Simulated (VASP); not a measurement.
# CePd₂Si₂ seen along its three axes

CePd₂Si₂ (space group I4/mmm, No. 139), a = 4.228 Å and c = 9.853 Å. The picture shows the structure after relaxing cell and atoms with PBEsol+U in VASP.

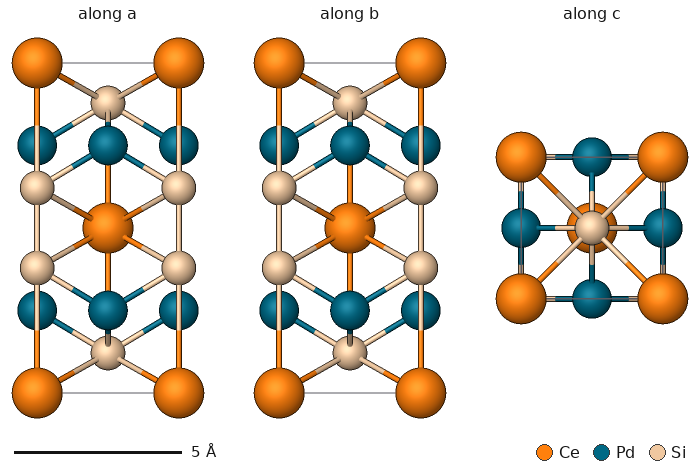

Down c the outline of the cell is a square, 4.23 Å on a side. The other two views show the cell's height c = 9.85 Å.

Atoms that lie behind one another merge in such a view: the 27 balls drawn show at 17 places down a, 17 places down b and 9 places down c.

Cost of the run (VASP, cell relaxation, PBEsol+U, spin-polarised, CeSi2Pd2, 5 atoms, k-mesh 6×6×6, cutoff 400 eV): 8.2 min of wall time on 8 MPI ranks of Intel Xeon Platinum 8375C at 2.90GHz (Ice Lake), shared host.
